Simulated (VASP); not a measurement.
# BaCoSO: density of states by spin

BaCoSO (space group Cmcm, No. 63); a = 3.925 Å, b = 12.528 Å and c = 6.003 Å. Calculated in VASP with the LDA+U functional (8 × 5 × 8 k-points). An effective U acts on Co d (5 eV). Moments: Co 2.6 μB, all in one direction; whether another order lies lower isn't shown here. The curves are smoothed (Gaussian, σ = 0.1 eV). Projections count the spheres around the atoms.

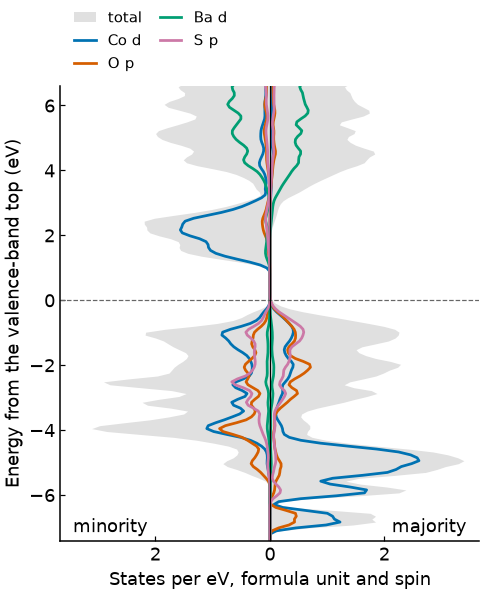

Filled majority states outnumber filled minority ones by 3.00 per formula unit: that is the net spin moment in μB. The gap is 1.1 eV wide, both spins counted. Averaged over filled and empty states, the Co d states of the two spins are centred at −4.5 and 0.0 eV, an exchange splitting of 4.5 eV, to which U adds.

The run (VASP, SCF and DOS, LDA+U, spin-polarised, BaCoSO, 8 atoms, k-mesh 8×5×8, cutoff 520 eV) took 3.2 min on 4 MPI ranks of Intel Xeon 6975P-C (Granite Rapids), shared host.
